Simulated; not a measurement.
# PbS: where the electrons are, part 2 of 2

Aim: see in PbS how the density differs from that of free atoms, which states sit where, how the functional moves the density, where a hole goes, how the density follows a moved atom and how compression changes the bonding charge. The geometry is as listed and is not relaxed.

DFT PBEsol, scalar-relativistic, plane waves, PAW.

**6. Removing 0.25 electron a cell**

A uniform background keeps the cell neutral, and the atoms stay fixed.

input.yaml reads:

```yaml
crystal:
  lattice:
    - [11.29827708, 0.0, 0.0]
    - [0.0, 3.00437503, 3.00618079]
    - [0.0, -3.00437503, 3.00618079]
  atoms:
    - { symbol: Pb, position: [0.6245814, 0.25663803, 0.75663803] }
    - { symbol: Pb, position: [0.3754186, 0.75663803, 0.25663803] }
    - { symbol: S, position: [0.61367525, 0.76436197, 0.26436197] }
    - { symbol: S, position: [0.38632475, 0.26436197, 0.76436197] }
total_charge: 0.25
basis:
  ecutwfc: 500
  fft_grid_basis: typed
kpoints:
  mp_grid: { grid: [4, 8, 8] }
hamiltonian:
  xc: pbesol
  pseudopotentials: { kind: paw }
scf:
  occupations: { method: gaussian, width: 0.05 }
output:
  forces: true
  stress: true
  eigenvalues: true
  bader: true
  write_density: true
  volumetric_format: npy
```

On the command line:

```console
$ dft run input.yaml --threads 1 --pin off --max-ram 2560MiB --backend cpu --events-out ev --progress --plain --runs-dir out
```

Output (excerpt; [...] marks lines left out):

```text
Warning: RAYON_NUM_THREADS=1 ignored (pool sized by the plan → 1); use --threads N
[...]
Pseudopotentials: kind: paw
Pseudopotential: Pb, paw, valence charge 14, recommended cutoff 420 eV (normal), Pb.paw
Pseudopotential: S, paw, valence charge 6, recommended cutoff 420 eV (normal), S.paw
Functional definition: PBEsol
[...]
Crystal: 4 atoms, lattice volume = 204.085 Å³
Basis set: ecut = 500 eV, 5153 PW (Γ), exchange–correlation on 180×64×64 points (8 copies of the dense FFT grid, shifted against one another)
Bands: 24, of which v1, the nominal top of the filled ones, is band 20 counted from 1 (19 counted from 0)
Symmetry: 4 space group operations
Space group: Aem2 (ITA 39), of the structure as read, at distance tolerance 5.9e-5 Å
k-points: 63 of 256 (time reversal used)
[...]
SCF converged after 8 iterations
Free energy (F): -25281.752271 eV
[...]
E sigma→0 (E₀):  -25281.750458 eV
Entropy (-TS):   -0.003625 eV (-0.906 meV/atom)
Fermi energy:    1.007187 eV
[...]
--- Forces (eV/Å), atoms counted from 1 ---
  atom   1  Pb    -0.17004477     0.00000000     0.00583750
  atom   2  Pb     0.17004477     0.00000000     0.00583750
  atom   3  S     -0.06011590     0.00000000    -0.00581223
  atom   4  S      0.06011590     0.00000000    -0.00581223
[...]
--- Stress (GPa, compression-positive) ---
       -0.464745       0.000000       0.000000
        0.000000      -2.061953       0.000000
        0.000000       0.000000      -2.037248
  P = ⅓ Tr σ = -1.5213 GPa (-15.213 kbar)
--- Band table (eV; the first three rows and the last of 63) ---
[... band rows left out ...]
[...]
--- Bader charges: 4 sites ---
  site symbol  charge [e]  shift [e]
     0     Pb      1.0040     0.0001
     1     Pb      1.0040     0.0001
     2      S     -0.8790     0.0001
     3      S     -0.8790     0.0001
  estimated error of the sums over rays = 2.1e-4 e
```

It took 99 s on 1 thread of Arm Neoverse N1, shared host; peak memory 0.59 GiB.

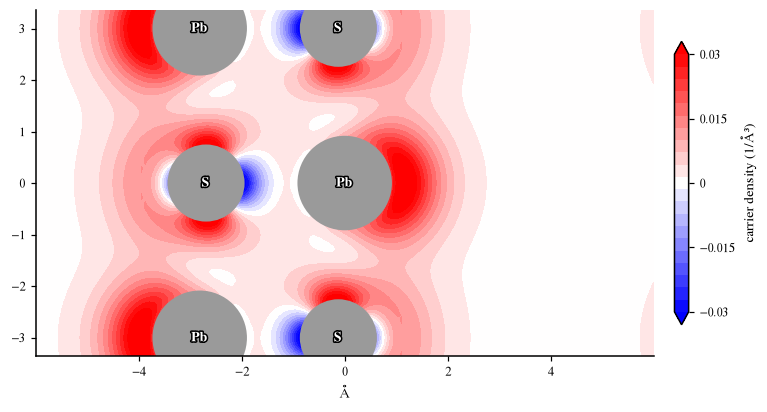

Where the hole sits when 0.25 electron is taken from the 4-atom cell (uniform compensating background, atoms fixed); the change of density for each carrier, counted positive where the carrier is: a map on the (001) plane of the conventional cell, with grey discs over the atomic cores.

> Describe the change of density.

In space (atomic cells sized by Bader volumes, not orbital character) the change of density that the hole brings, screening included, divides as S about 55 % and Pb about 45 %; this need not match the band edge's orbital character.
Outside the cores it is densest at the edge of the S core regions.
There is almost no counter-flow of charge.

**7. Moving Pb1 by 0.10 Å**

The shift is (-0.010, 0.097, -0.024) Å; all periodic copies of the atom move with it.

input.yaml reads:

```yaml
crystal:
  lattice:
    - [11.29827708, 0.0, 0.0]
    - [0.0, 3.00437503, 3.00618079]
    - [0.0, -3.00437503, 3.00618079]
  atoms:
    - { symbol: Pb, position: [0.6237313859, 0.2687349564, 0.736576726] }
    - { symbol: Pb, position: [0.3754186, 0.75663803, 0.25663803] }
    - { symbol: S, position: [0.61367525, 0.76436197, 0.26436197] }
    - { symbol: S, position: [0.38632475, 0.26436197, 0.76436197] }
basis:
  ecutwfc: 500
  fft_grid_basis: typed
kpoints:
  mp_grid: { grid: [4, 8, 8] }
hamiltonian:
  xc: pbesol
  pseudopotentials: { kind: paw }
scf:
  occupations: { method: gaussian, width: 0.05 }
output:
  forces: true
  stress: true
  eigenvalues: true
  bader: true
  write_density: true
  volumetric_format: npy
```

On the command line:

```console
$ dft run input.yaml --threads 1 --pin off --max-ram 2560MiB --backend cpu --events-out ev --progress --plain --runs-dir out
```

Output (excerpt; [...] marks lines left out):

```text
Warning: RAYON_NUM_THREADS=1 ignored (pool sized by the plan → 1); use --threads N
[...]
[... 4 set-up lines as earlier in the session ...]
[...]
Crystal: 4 atoms, lattice volume = 204.085 Å³
Basis set: ecut = 500 eV, 5153 PW (Γ), exchange–correlation on 180×64×64 points (8 copies of the dense FFT grid, shifted against one another)
Bands: 24, of which v1, the nominal top of the filled ones, is band 20 counted from 1 (19 counted from 0)
Symmetry: 1 space group operations
Space group: P1 (ITA 1), of the structure as read, at distance tolerance 5.9e-5 Å
k-points: 132 of 256 (time reversal used)
[...]
SCF converged after 8 iterations
Free energy (F): -25281.425389 eV
[...]
E sigma→0 (E₀):  -25281.425389 eV
Fermi energy:    2.469584 eV
[...]
--- Forces (eV/Å), atoms counted from 1 ---
  atom   1  Pb    -0.18887048    -0.04020606     0.01135462
  atom   2  Pb     0.25348553     0.03242356    -0.01084224
  atom   3  S     -0.18541508     0.00482383    -0.00245989
  atom   4  S      0.12080840     0.00296008     0.00194645
[...]
--- Stress (GPa, compression-positive) ---
       -0.797515      -0.078037       0.019990
       -0.078037      -1.390818      -0.024566
        0.019990      -0.024566      -1.448018
  P = ⅓ Tr σ = -1.2121 GPa (-12.121 kbar)
--- Band table (eV; the first three rows and the last of 132) ---
[... band rows left out ...]
[...]
--- Bader charges: 4 sites ---
  site symbol  charge [e]  shift [e]
     0     Pb      0.9457     0.0001
     1     Pb      0.9491     0.0000
     2      S     -0.9454     0.0000
     3      S     -0.9494     0.0001
  estimated error of the sums over rays = 2.7e-4 e
```

Run time: 2.8 min. Hardware: 1 thread of Arm Neoverse N1, shared host; peak memory 0.85 GiB.

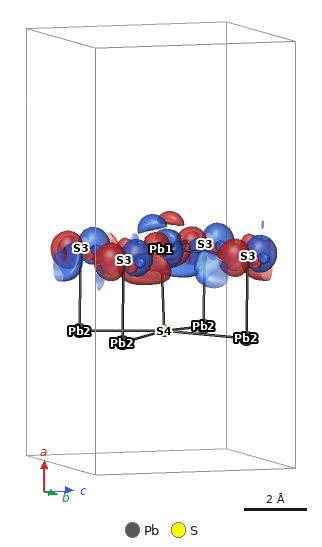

Pb1 was moved by 0.10 Å roughly along [0 1 −2] (arrow, not to scale). Change of the density less the rigid motion of the neutral atom's own density: blue surfaces at +0.004 and red ones at −0.004 e/Å³, in the cell of the calculation (origin moved) seen from the side, tilted.

> Describe the electronic response.

About 0.05 e is rearranged in the cell. The largest gain outside the cores, 0.01 e/Å³, lies 1.0 Å from a S nucleus, and the largest loss, 0.009 e/Å³, 1.1 Å from a S nucleus.

> How strongly is the atom pulled back?

The force on it changes by 0.05 eV/Å along the move, against it: a stiffness of about 0.49 eV/Å² for this sublattice shift.

**8. The cell at 94 % of its volume**

Fractional coordinates and the k mesh are kept.

input.yaml reads:

```yaml
crystal:
  lattice:
    - [11.06763528, 0.0, 0.0]
    - [0.0, 2.9430440448, 2.9448129422]
    - [0.0, -2.9430440448, 2.9448129422]
  atoms:
    - { symbol: Pb, position: [0.6245814, 0.25663803, 0.75663803] }
    - { symbol: Pb, position: [0.3754186, 0.75663803, 0.25663803] }
    - { symbol: S, position: [0.61367525, 0.76436197, 0.26436197] }
    - { symbol: S, position: [0.38632475, 0.26436197, 0.76436197] }
basis:
  ecutwfc: 500
  fft_grid_basis: typed
kpoints:
  mp_grid: { grid: [4, 8, 8] }
hamiltonian:
  xc: pbesol
  pseudopotentials: { kind: paw }
scf:
  occupations: { method: gaussian, width: 0.05 }
output:
  forces: true
  stress: true
  eigenvalues: true
  bader: true
  write_density: true
  volumetric_format: npy
  elf: true
```

On the command line:

```console
$ dft run input.yaml --threads 1 --pin off --max-ram 2560MiB --backend cpu --events-out ev --progress --plain --runs-dir out
```

Output (excerpt; [...] marks lines left out):

```text
Warning: RAYON_NUM_THREADS=1 ignored (pool sized by the plan → 1); use --threads N
[...]
[... 4 set-up lines as earlier in the session ...]
[...]
Crystal: 4 atoms, lattice volume = 191.840 Å³
Basis set: ecut = 500 eV, 4881 PW (Γ), exchange–correlation on 162×64×64 points (8 copies of the dense FFT grid, shifted against one another)
Bands: 24, of which v1, the nominal top of the filled ones, is band 20 counted from 1 (19 counted from 0)
[... 1 set-up line as earlier in the session ...]
Space group: Aem2 (ITA 39), of the structure as read, at distance tolerance 5.8e-5 Å
k-points: 63 of 256 (time reversal used)
[...]
SCF converged after 8 iterations
Free energy (F): -25281.463204 eV
[...]
E sigma→0 (E₀):  -25281.463204 eV
Fermi energy:    2.987326 eV
[...]
--- Forces (eV/Å), atoms counted from 1 ---
  atom   1  Pb     0.18194589     0.00000000     0.02346235
  atom   2  Pb    -0.18194589     0.00000000     0.02346235
  atom   3  S      0.11186915     0.00000000    -0.02345470
  atom   4  S     -0.11186915     0.00000000    -0.02345470
[...]
--- Stress (GPa, compression-positive) ---
        0.652583       0.000000       0.000000
        0.000000       0.273547       0.000000
        0.000000       0.000000       0.277327
  P = ⅓ Tr σ = 0.4012 GPa (4.012 kbar)
--- Band table (eV; the first three rows and the last of 63) ---
[... band rows left out ...]
[...]
--- Bader charges: 4 sites ---
  site symbol  charge [e]  shift [e]
     0     Pb      0.9392     0.0001
     1     Pb      0.9392     0.0001
     2      S     -0.9392     0.0001
     3      S     -0.9392     0.0001
  estimated error of the sums over rays = 2.7e-4 e
```

Run time: 2 min. Hardware: 1 thread of Arm Neoverse N1, shared host; peak memory 0.57 GiB.

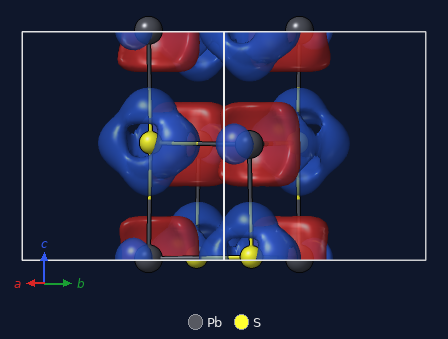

Bonding charge density, ρ(crystal) − Σ ρ(neutral atoms): blue surfaces at +0.03 and red ones at −0.03 e/Å³, in the conventional cell seen along [110] (the regions close to the nuclei are left out).

> Describe the bonding charge.

- Pb–S (2.64 Å): Δρ is +0.06 e/Å³ at the midpoint.
- Pb–S (2.90 Å): Δρ is +0.03 e/Å³ at the midpoint: little charge gathers at the midpoint.
- Pb–S (2.95 Å): Δρ is +0.02 e/Å³ at the midpoint, with little build-up between the atoms.
- Outside the cores the largest gain is 0.09 e/Å³, 1.1 Å from a S nucleus, and the largest loss 0.05 e/Å³, 1.1 Å from a Pb nucleus.
- In all about 0.22 e an atom is rearranged against the free atoms.
- Bader charges: Pb +0.94 and S −0.94 e.

> Metal or insulator at this level?

It is gapped, with a Kohn–Sham gap of 1.7 eV on the k-point mesh.

**9. Summary of results**

This closing draws on all 2 parts.

| quantity | value |
| --- | --- |
| gap on the mesh | 1.78 eV |
| pressure | -1.3 GPa |
| Bader charges | Pb +0.95, S -0.95 e |
| the top of the valence band | S 3p (75 %), Pb 6s (15 %) and Pb 6p (10 %) |
| the bottom of the conduction band | Pb 6p (80 %) and S 3s (10 %) |
| with r2SCAN | gap 2.23 eV, -0.6 GPa, 2.3 min against 1.8 min |
| stiffness against the shift of Pb1 | 0.5 eV/Å² |
| at 94 % volume | 0.4 GPa, gap 1.72 eV, Bader Pb +0.94, S -0.94 e |

**Reading.** Pb–S (2.69 Å): Δρ is +0.06 e/Å³ at the midpoint. Pb–S (2.96 Å): Δρ is +0.03 e/Å³ at the midpoint, so little bond charge builds up halfway. r2SCAN has more density at the edge of the S core regions (up to 0.01 e/Å³) and less at the edge of the Pb core regions (by 0.01 e/Å³). In space (atomic cells sized by Bader volumes, not orbital character) the change of density that the hole brings, screening included, divides as S about 55 % and Pb about 45 %; this need not match the band edge's orbital character. Pb–S goes from 2.69 to 2.64 Å with the volume, and the deformation density at its midpoint stays at +0.06 e/Å³. Spin-orbit coupling is left out, which matters for the bands of Pb.

These are semilocal Kohn-Sham gaps, which aren't the measured quantity. Such gaps usually fall short of the measured ones; spin-orbit coupling, left out here, narrows gaps with Pb, so the two errors partly cancel. In a charged cell the pressure and stress hold a term of the neutralising background, so they aren't those of the solid.
